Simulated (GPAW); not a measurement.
# SrGaSnH: electron bands

SrGaSnH, trigonal, space group P3m1 (No. 156), a = 4.483 Å and c = 5.191 Å. The bands below were computed with LDA in GPAW (a plane-wave cutoff of 600 eV). Dots are the computed points. Zero is the top of the valence band.

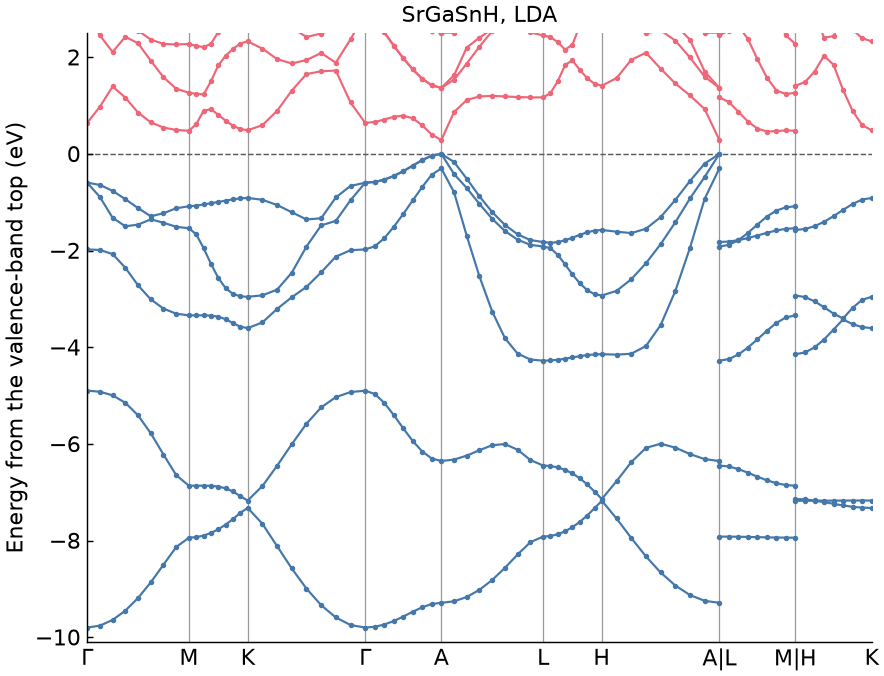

## Exercises

1. Where on the path is the highest filled state?
2. Where is the bottom of the conduction band?
3. Is the gap on this path direct, and how large is it?

## Answers

1. At A.
2. At A.
3. Direct, 0.29 eV.

Spin–orbit coupling is left out; with Sn in the crystal it would split and shift some of these bands, gaps included.

Wall times in the study that this comes from, which may hold more runs than are used here (GPAW, LDA, SrGaSnH, 4 atoms, cutoff 600 eV), all on 4 MPI ranks of Intel Xeon 6975P-C (Granite Rapids), shared host:

| run | k-mesh | wall time |
| --- | --- | --- |
| SCF | 6×6×6 | 11 s |
| bands | – | 15 s |

Each time is that of one step. Some steps read the files of earlier runs, which need not all be listed here.
